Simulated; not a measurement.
# LaSb (Fm-3m) (64 atoms): cheaper and dearer calculations compared, part 3 of 3

Aim: see how far forces, energy, pressure and gap of LaSb (Fm-3m) (64 atoms) move when the settings change, and what each change costs. A setting counts as converged where the r.m.s. difference of forces stays under 1 % of the r.m.s. force.

Kohn-Sham DFT, PBE, PAW (set soft_2), plane waves.

The cell: 32 La and 32 Sb. Only the Γ point is sampled in the main run, in a cell whose shortest periodic width is 13 Å. Spin–orbit coupling is left out.

So far. Step 10 (Functional PBEsol): Forces differ from the reference by 19 meV/Å r.m.s., 5.6 % of their size; the pressure by -2.4 GPa and the gap by +0.017 eV. Step 11 (A changed input): The fault in the input: no occupation method (scf.occupations.method removed and scf.occupations.width removed). The fix is to set scf.occupations.method back to "fermi_dirac" and set scf.occupations.width back to 0.05.

## (12) Other settings

Changed here: scf.occupations.method = "tetrahedron" and scf.occupations.width removed.

File input.yaml:

```yaml
crystal:
  lattice:
    - [12.98, 0.0, 0.0]
    - [0.0, 12.98, 0.0]
    - [0.0, 0.0, 12.98]
  atoms:
    [... the 64 atom lines of step 2 ...]
kpoints:
  mp_grid: { grid: [1, 1, 1] }
hamiltonian:
  xc: pbe
scf:
  occupations: { method: tetrahedron }
output:
  forces: true
  stress: true
  populations: true
  dos:
    method: { smearing: { sigma: 0.15 } }
    de: 0.1
    projected: { site_lists: { La: [La], Sb: [Sb] } }
  eigenvalues: true
```

On the command line:

```bash
$ dft run input.yaml --threads 8 --pin off --max-ram 15872MiB --backend cpu --events-out ev --progress --plain --runs-dir out
```

Numbers of over 12 decimals in the logs are rounded to 6 here.

Log:

```text
Warning: scf.occupations.method: one k-point leaves the tetrahedra no width, so the bands are filled by fermi_dirac at 0.0002 eV. In a gap the Fermi level, from which typed energy windows count, stands in the middle, and a product that sums over its own mesh keeps the tetrahedra and counts from the valence top. [...]
[...]
Crystal: 64 atoms, lattice volume = 2186.876 Å³
Basis set: ecut = 420 eV, 42931 PW (Γ), exchange–correlation on 180×180×180 points (8 copies of the dense FFT grid, shifted against one another)
Bands: 500, of which v1, the nominal top of the filled ones, is band 416 counted from 1 (415 counted from 0)
Symmetry: 1 space group operations
[...]
k-points: 1
[...]
SCF iter   1: F=—  HF=-407579.634387 eV  |F-HF|=—  |Δ(HF+E_count)|=         —  Δρ=3.07e-3  dr2=3.14e-1  ethr=1.77e-3  ⟨swp⟩=7.0  Hψ=2046  notcnv=0  defer=30
[...]
SCF iter  11: F=-407579.550450 eV  HF=-407579.550450 eV  |F-HF|=2.42e-8  |Δ(HF+E_count)|=  7.57e-10  Δρ=4.02e-7  dr2=2.74e-8  ethr=1.20e-11  ⟨swp⟩=4.0  Hψ=1223  notcnv=0
SCF 1 converged in 11 iterations: F = -407579.550450 eV  dr2 = 2.74e-8
[...]
SCF converged after 11 iterations
Free energy (F): -407579.550450 eV
[...]
Internal energy: -407579.550450 eV  (E = F + TS)
E sigma→0 (E₀):  -407579.550450 eV
Fermi energy:    9.656561 eV
[...]
--- Forces (eV/Å), atoms counted from 1 ---
  atom   1  La    -0.28436490     0.00148545     0.17646264
  atom   2  La    -0.10668113     0.22537844     0.24846771
  atom   3  La     0.02297647     0.10225931    -0.25917642
  atom   4  La     0.06636100     0.02843643    -0.20069280
  atom   5  Sb    -0.41480874    -0.25337251     0.34192405
  atom   6  Sb     0.11213814    -0.06698351    -0.09398727
  atom   7  Sb    -0.28044240    -0.19610996    -0.31096547
  atom   8  Sb     0.04405976     0.12532260    -0.45390971
  atom   9  La    -0.07284385     0.90229073     0.50351320
  atom  10  La     0.03068727    -0.58769096     0.09076764
  atom  11  La    -0.30102982    -0.05214931    -0.19463371
  atom  12  La    -0.07589648     0.33071742     0.32264691
  atom  13  Sb    -0.21203412     0.15752449     0.06298034
  atom  14  Sb    -0.17700964    -0.16514881    -0.03645371
[...]
atom  63  Sb     0.29211672    -0.36154867     0.35610102
  atom  64  Sb    -0.28208034     0.08752657    -0.46241916
  max |Σ_I F_I| component: 7.01e-6 eV/Å
--- Stress (GPa, compression-positive) ---
        2.080298       0.030825       0.000991
        0.030825       2.002933      -0.003891
        0.000991      -0.003891       2.024484
  P = ⅓ Tr σ = 2.0359 GPa (20.359 kbar)
--- Band table (eV) ---
[...]
--- Löwdin populations: 64 sites ---
  site symbol       q [e]
     0     La     10.6886
     1     La     10.7172
     2     La     10.6981
[...]
63     Sb     15.2573
  spilling = 0.001216 (of n_electrons = 832.000000)
```

The job ended after 28 s (8 threads of Arm Neoverse V2, shared host; peak memory 3.4 GiB).

Notices of the run: tetrahedra set aside.

The program set the tetrahedra aside and kept another filling, so they aren't tested. Forces differ from the reference by 7.3 meV/Å r.m.s., 2.2 % of their size; the energy by +0.38 meV/atom.

## (13) Cost against change

Each row is set against the plane-wave reference (Kohn-Sham DFT, PBE, PAW (set soft_2), plane waves; r.m.s. force component 0.330 eV/Å). Energies are set beside the reference only for runs with its functional, potentials and electron count. The program adds a Pulay correction for the finite basis to its stress, so pressure follows the cutoff otherwise than in a code without one. Times are for 8 threads of Arm Neoverse V2, shared host. The reference's time includes ELF and grids, which some other runs skip.

| run | Δ force, r.m.s. (meV/Å) | share of r.m.s. force (%) | Δ energy (meV/atom) | Δ pressure (GPa) | Δ gap (eV) | cycles | time | host memory (GiB) |
| --- | --- | --- | --- | --- | --- | --- | --- | --- |
| reference | - | - | - | - | - | 11 | 33 s | 3.4 |
| support functions high | 0.036 | 0.011 | -0.997 | 8.0e-4 | 0 | 16 | 7.4 min | 12 |
| cutoff 350 eV | 0.431 | 0.131 | 3.80 | -0.0061 | 4.0e-4 | 11 | 23 s | 2.7 |
| cutoff 600 eV | 0.03 | 0.0091 | -0.887 | 0.0013 | 0 | 11 | 47 s | 5.2 |
| own harder PAW set (600 eV) | 0.412 | 0.125 | - | 0.0283 | 0.0031 | 16 | 2 min | 5.9 |
| functional revPBE | 5.32 | 1.61 | - | 1.06 | -0.0098 | 10 | 27 s | 3.4 |
| k-mesh 2×2×2 | 81.3 | 24.7 | -106 | -0.308 | - | 9 | 5.1 min | 11 |
| dispersion D3(BJ)+ATM | 1.25 | 0.379 | - | -1.90 | 0 | 11 | 30 s | 3.4 |
| functional PBEsol | 18.5 | 5.62 | - | -2.44 | 0.0171 | 11 | 28 s | 3.4 |
| scf.occupations.method = "tetrahedron" and scf.occupations.width removed | 7.29 | 2.21 | 0.380 | -0.0152 | -0.0018 | 11 | 28 s | 3.4 |

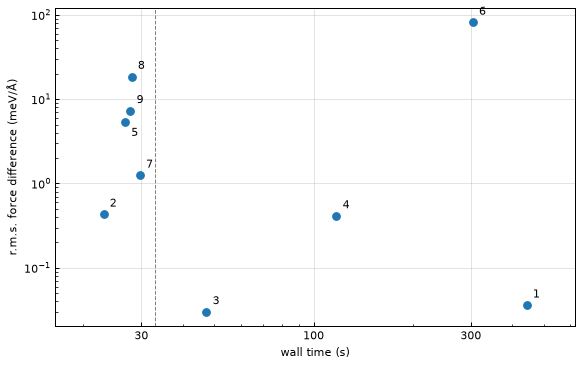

Force difference from the reference against wall time; the dashed line marks the reference's time. Points: 1 support functions high; 2 cutoff 350 eV; 3 cutoff 600 eV; 4 own harder PAW set (600 eV); 5 functional revPBE; 6 k-mesh 2×2×2; 7 dispersion D3(BJ)+ATM; 8 functional PBEsol; 9 scf.occupations.method = "tetrahedron" and scf.occupations.width removed.

## (14) What the reference run shows

With the settings judged, the reference run is read for its physics.

Length of the force by element:

| element | coordination | atoms | mean length of the force (eV/Å) | spread | least | most |
| --- | --- | --- | --- | --- | --- | --- |
| La | all | 32 | 0.538 | 0.252 | 0.162 | 1.16 |
| Sb | all | 32 | 0.489 | 0.242 | 0.121 | 1.07 |

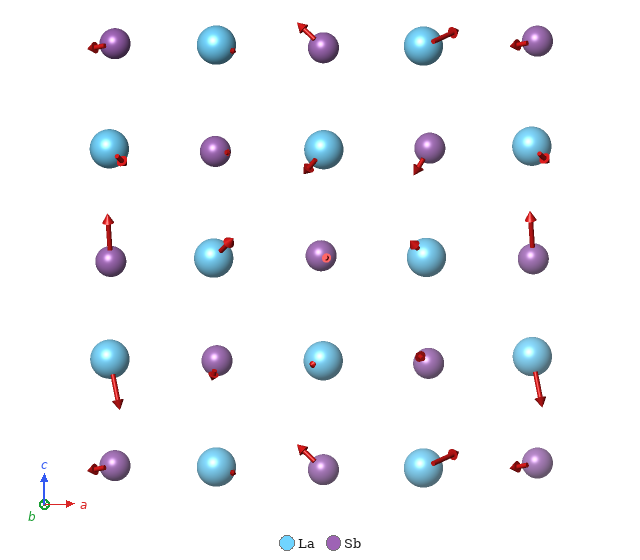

Forces as arrows; the longest in the cell is 1.16 eV/Å. Drawn is a slice 4 Å thick, seen along the normal of the ac plane.

Löwdin charges by element (they lack the spilled electrons, 0.016 e an atom on average):

| element | coordination | atoms | mean charge (e) | spread | least | most |
| --- | --- | --- | --- | --- | --- | --- |
| La | all | 32 | 0.288 | 0.0402 | 0.182 | 0.362 |
| Sb | all | 32 | -0.256 | 0.0172 | -0.298 | -0.224 |

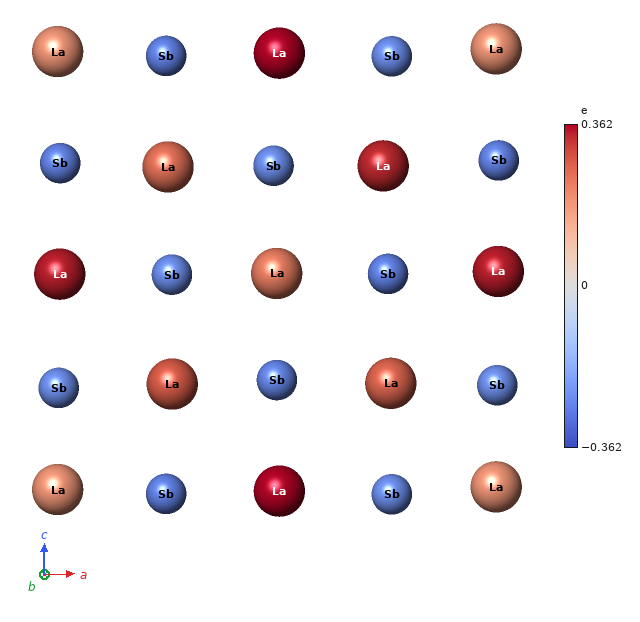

Atoms coloured by Löwdin charge. Drawn is a slice 5 Å thick, seen along the normal of the ac plane.

Density of states as counts of states in windows of 1 eV (from the Fermi level), total and the larger projections:

| from (eV) | to (eV) | total | Sb p | La d | Sb s | La s |
| --- | --- | --- | --- | --- | --- | --- |
| -14 | -10 | 0.0 | 0.0 | 0.0 | 0.0 | 0.0 |
| -10 | -9 | 0.8 | 0.0 | 0.0 | 0.4 | 0.4 |
| -9 | -8 | 39.1 | 0.1 | 6.5 | 26.9 | 4.4 |
| -8 | -7 | 24.1 | 0.1 | 1.7 | 19.8 | 1.2 |
| -7 | -4 | 0.0 | 0.0 | 0.0 | 0.0 | 0.0 |
| -4 | -3 | 8.0 | 4.1 | 2.1 | 0.0 | 1.8 |
| -3 | -2 | 35.4 | 19.5 | 9.1 | 0.4 | 5.7 |
| -2 | -1 | 106.5 | 63.9 | 36.8 | 0.0 | 1.4 |
| -1 | 0 | 42.1 | 26.0 | 10.4 | 0.0 | 0.0 |
| 0 | 1 | 18.0 | 4.2 | 11.1 | 0.0 | 0.0 |

Between -26 and -14 eV lie 192 more states.

The stored curve holds about 448 of the 832 electrons; the rest, give or take the few that broadening carries across the Fermi level, lie in deeper levels below its range.

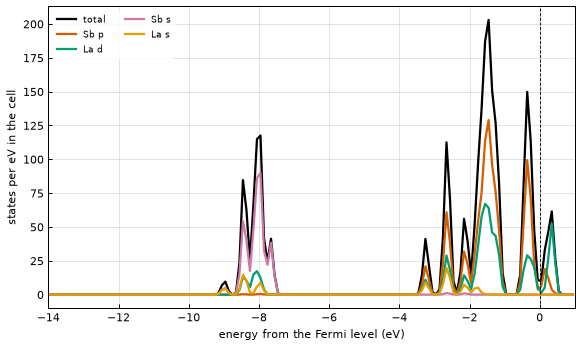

Total and projected density of states, with the broadening of the input.

The levels nearest the highest filled one (over half full), pooled over k-points and spins:

| level less the highest filled one (eV) | occupation |
| --- | --- |
| -0.131 | 1.99 |
| -0.122 | 1.99 |
| -0.109 | 1.99 |
| -0.0571 | 1.97 |
| -0.0235 | 1.94 |
| 0 | 1.91 |
| 0.303 | 0.091 |
| 0.315 | 0.072 |
| 0.325 | 0.06 |
| 0.465 | 0.004 |
| 0.467 | 0.004 |
| 0.489 | 0.002 |

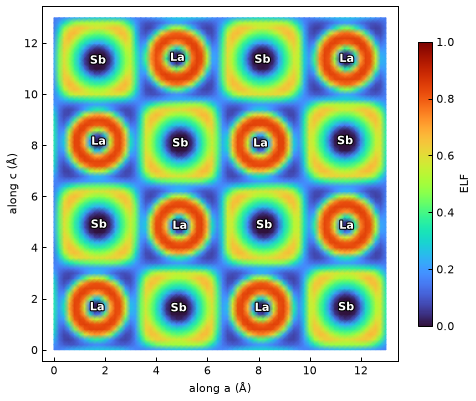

ELF in the ac plane at fractional y = 0.001, with atoms of La and Sb within 0.2 Å of it. It is the smooth field of the valence electrons, not physical close to the nuclei. The map starts off the cell's origin, so that atoms lie inside it.

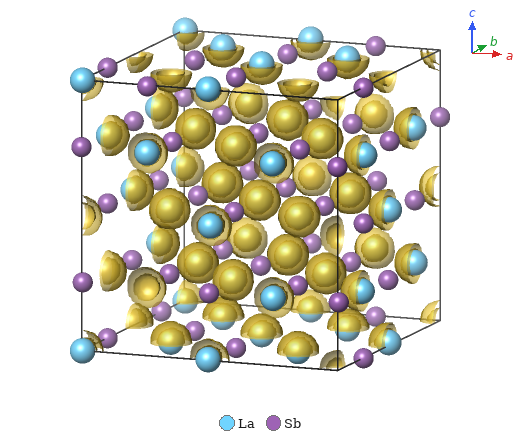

Surface of ELF = 0.78.

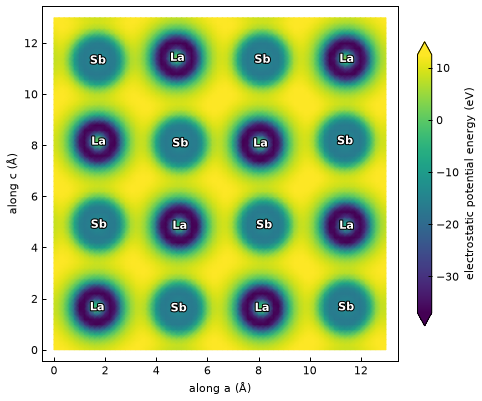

Electrostatic potential energy in the ac plane at fractional y = 0.001, with atoms of La and Sb within 0.2 Å of it. With pseudopotentials it is smooth inside the atoms' cores, unlike the true potential. The map starts off the cell's origin, so that atoms lie inside it.

Mean Löwdin charges: La +0.29, Sb -0.26 e. Charges this small depend on the projection, at times even in sign. Just under the Fermi level the largest share is Sb p (62 % of the projected weight), just over it La d (58 % of the projected weight).

## (15) Structure statistics

These statistics describe the geometry on which the runs were made.

Density 6.33 g/cm³, 34.17 Å³ an atom.

Pair distribution functions g(r), in bins of 0.2 Å:

| r (Å) | total | La-La | La-Sb | Sb-Sb |
| --- | --- | --- | --- | --- |
| 3.00 | 0.23 | 0.00 | 0.46 | 0.00 |
| 3.20 | 5.90 | 0.00 | 11.80 | 0.00 |
| 3.40 | 1.59 | 0.00 | 3.18 | 0.00 |
| 3.60 | 0.03 | 0.00 | 0.07 | 0.00 |
| 3.80 | 0.00 | 0.00 | 0.00 | 0.00 |
| 4.00 | 0.00 | 0.00 | 0.00 | 0.00 |
| 4.20 | 0.00 | 0.00 | 0.00 | 0.00 |
| 4.40 | 1.16 | 2.32 | 0.00 | 2.32 |
| 4.60 | 5.88 | 11.65 | 0.00 | 11.80 |
| 4.80 | 0.72 | 1.50 | 0.00 | 1.36 |
| 5.00 | 0.00 | 0.00 | 0.00 | 0.00 |
| 5.20 | 0.00 | 0.00 | 0.00 | 0.00 |
| 5.40 | 0.17 | 0.00 | 0.34 | 0.00 |
| 5.60 | 2.66 | 0.00 | 5.31 | 0.00 |
| 5.80 | 0.60 | 0.00 | 1.21 | 0.00 |
| 6.00 | 0.01 | 0.00 | 0.02 | 0.00 |
| 6.20 | 0.03 | 0.00 | 0.00 | 0.13 |
| 6.40 | 1.01 | 1.98 | 0.00 | 2.06 |
| 6.60 | 0.90 | 1.89 | 0.00 | 1.69 |
| 6.80 | 0.00 | 0.00 | 0.00 | 0.00 |
| 7.00 | 0.23 | 0.00 | 0.46 | 0.00 |
| 7.20 | 4.09 | 0.00 | 8.17 | 0.00 |
| 7.40 | 1.88 | 0.00 | 3.76 | 0.00 |
| 7.60 | 0.00 | 0.00 | 0.00 | 0.00 |
| 7.80 | 1.54 | 3.20 | 0.00 | 2.96 |

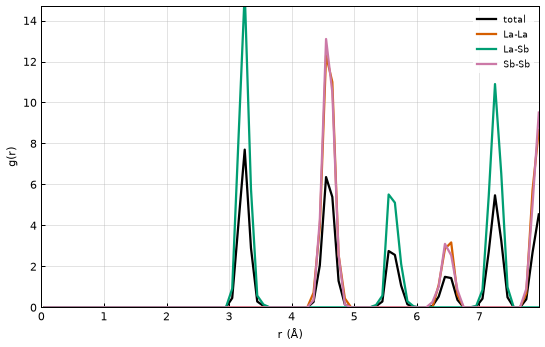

Pair distribution functions, with peaks cut at 14.

Bonds by pair of elements; cutoffs follow the first minimum of g(r), held within bounds set by covalent radii, and pairs that aren't listed don't count as bonded:

| pair A-B | cutoff (Å) | bonds | mean length (Å) | spread (Å) | shortest (Å) | B about A | A about B |
| --- | --- | --- | --- | --- | --- | --- | --- |
| La-Sb | 4.05 | 192 | 3.25 | 0.081 | 3.02 | 6 | 6 |

How many atoms have how many bonded neighbours:

| element | mean | 6 |
| --- | --- | --- |
| La | 6 | 32 |
| Sb | 6 | 32 |

Bond angles, per cent of each kind in bins of 5°:

| angle (°) | La-Sb-La | Sb-La-Sb |
| --- | --- | --- |
| 80–85 | 0.8 | 0.6 |
| 85–90 | 40.4 | 39.4 |
| 90–95 | 37.5 | 39.4 |
| 95–100 | 1.2 | 0.6 |
| 100–105 | 0.0 | 0.0 |
| 105–110 | 0.0 | 0.0 |
| 110–115 | 0.0 | 0.0 |
| 115–120 | 0.0 | 0.0 |
| 120–125 | 0.0 | 0.0 |
| 125–130 | 0.0 | 0.0 |
| 130–135 | 0.0 | 0.0 |
| 135–140 | 0.0 | 0.0 |
| 140–145 | 0.0 | 0.0 |
| 145–150 | 0.0 | 0.0 |
| 150–155 | 0.0 | 0.0 |
| 155–160 | 0.0 | 0.0 |
| 160–165 | 0.0 | 0.0 |
| 165–170 | 0.0 | 0.0 |
| 170–175 | 4.2 | 4.0 |
| 175–180 | 15.8 | 16.0 |

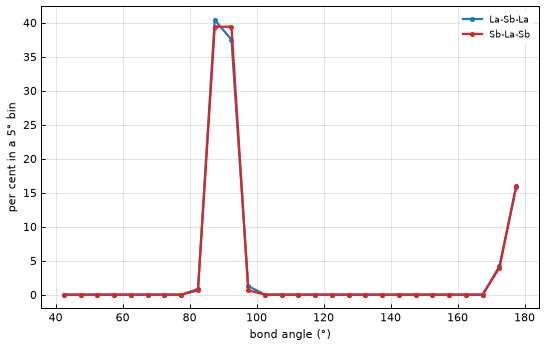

Distributions of the most common bond angles.

Bond angles (no mean is given where the spread exceeds 20°):

| angle | count | mean (°) | spread (°) |
| --- | --- | --- | --- |
| La-Sb-La | 480 | - | - |
| Sb-La-Sb | 480 | - | - |

First main peaks of g(r), for some of the pairs, lie near 4.58 Å (La-La), 3.25 Å (La-Sb) and 4.58 Å (Sb-Sb). With the cutoffs above, all La atoms have 6 and all Sb atoms have 6 bonded neighbours.

The surroundings of La52, which bears the longest force, nearest first, numbered as they follow in the input and with coordinates relative to it.

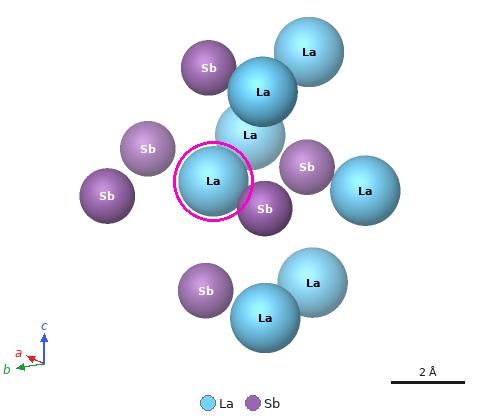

The atoms of the table, within 4.5 Å (arrows a, b, c point along x, y, z); some may hide others; the central atom is ringed.

| atom | x | y | z | distance (Å) | bonds | Löwdin charge (e) | Fx | Fy | Fz (eV/Å) |
| --- | --- | --- | --- | --- | --- | --- | --- | --- | --- |
| La52 | 0.00 | 0.00 | 0.00 | 0.00 | 6 | 0.23 | 0.76 | 0.83 | 0.24 |
| Sb54 | -3.07 | 0.10 | -0.04 | 3.07 | 6 | -0.23 | -0.47 | 0.21 | 0.45 |
| Sb53 | 0.21 | -3.08 | -0.05 | 3.09 | 6 | -0.24 | -0.57 | -0.76 | 0.09 |
| Sb64 | 0.21 | 0.13 | -3.15 | 3.16 | 6 | -0.26 | -0.27 | 0.08 | -0.47 |
| Sb56 | 0.16 | 0.06 | 3.21 | 3.22 | 6 | -0.25 | -0.16 | 0.37 | 0.13 |
| Sb37 | 0.12 | 3.29 | -0.01 | 3.29 | 6 | -0.29 | 0.10 | -0.04 | 0.05 |
| Sb22 | 3.51 | 0.11 | 0.12 | 3.51 | 6 | -0.24 | -0.46 | 0.36 | -0.12 |
| La49 | -3.11 | -3.06 | 0.06 | 4.36 | 6 | 0.36 | -0.29 | -0.47 | 0.03 |
| La58 | -3.06 | 0.07 | -3.18 | 4.41 | 6 | 0.26 | -0.30 | 0.34 | -0.42 |
| La17 | 3.31 | -3.02 | 0.15 | 4.48 | 6 | 0.18 | 0.30 | -0.45 | -0.80 |
| La51 | 0.18 | -3.12 | 3.24 | 4.51 | 6 | 0.26 | -0.45 | 0.13 | 0.05 |
| La50 | -3.07 | 0.17 | 3.30 | 4.51 | 6 | 0.28 | -0.10 | -0.12 | -0.02 |
| La59 | -0.04 | -3.11 | -3.29 | 4.53 | 6 | 0.34 | 0.52 | -0.10 | 0.16 |

The column of bonds counts only the pairs La-Sb within 4.05 Å; other neighbours, such as metal atoms beside each other in a compound, aren't counted, and periodic images can show an atom twice.

## (16) What came out

```
free energy per atom                             : -6368.4309 eV/atom
density                                          : 6.334 g/cm³
pressure                                         : 2.051 GPa
r.m.s. force component                           : 0.3295 eV/Å
gap (highest filled to lowest empty level) : 0.3033 eV
wall time of the 10 DFT runs                     : 18 min
```

What this shows: Tightening the reference moves its forces by 0.0091 % with a cutoff of 600 eV and 25 % with the k-mesh 2×2×2, so it isn't converged in k-sampling. Of the other numerical variants, support functions high (0.011 %) and cutoff 350 eV (0.13 %) stay within 1 % of the reference; scf.occupations.method = "tetrahedron" and scf.occupations.width removed (2.2 %) lies over 1 %. Among the changes of functional, dispersion, potentials or spin set against this reference, functional PBEsol moves the forces most, by 19 meV/Å r.m.s. (5.6 %). At 64 atoms the run with support functions high takes roughly 13 times the time of plane waves (whose run also made extra analyses, so the like-for-like ratio is larger), in 16 SCF cycles against 11. Differences between support functions and plane waves include what basis error the plane-wave run still has.

The highest filled and lowest empty levels differ by 0.303 eV at Γ alone; the mesh holds the band edges only if they fold onto it, so the gap at this level can be narrower or closed. 5 levels are partly filled, by over 2 %, under the smearing. With the cutoffs above, all La atoms have 6 and all Sb atoms have 6 bonded neighbours.

**Limits.** The geometry starts from published positions, was displaced at random and isn't relaxed at this level: its force components are 0.33 eV/Å r.m.s. The pressure of 2.1 GPa belongs to a cell and atoms that aren't relaxed at this level.

[Logs are printed without paths, hosts, clocks, repeated set-up lines and the standing remarks that a program may print on its own settings, such as how far it seeks lower states.]

[Hosts, paths, dates, database ids (printed as entryN), source tags and the programs' standing remarks are cut or masked in the printed files.]
